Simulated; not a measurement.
# Bands of GaN along high-symmetry lines

GaN (space group P6₃mc, No. 186), a = 3.219 Å and c = 5.243 Å. The bands below were calculated with the PBE functional (a plane-wave cutoff of 420 eV and 12 × 12 × 4 k-points). Dots are the computed points. Zero is the top of the valence band.

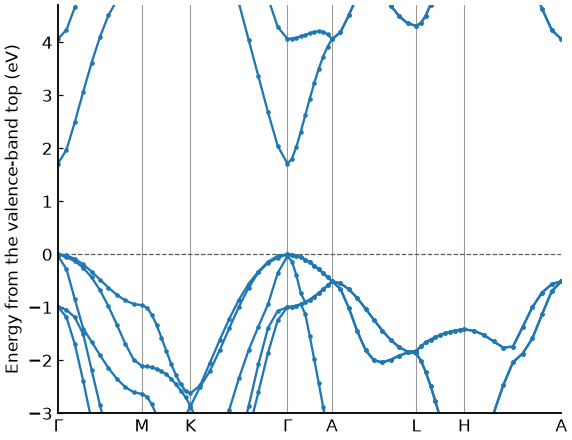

Both band edges lie at Γ on this path. The smallest gap on the path, 1.71 eV, is a vertical one to within 0.01 eV. Gaps from PBE tend to fall short of measured ones, often by a third or more.

The run (SCF and bands, PBE, GaN, 4 atoms, k-mesh 12×12×4, cutoff 420 eV) took 13 s on 1 × NVIDIA H100 80GB HBM3 (shared by up to 6 runs) with 3 threads of AMD EPYC 7R13 (Zen 3), shared host.
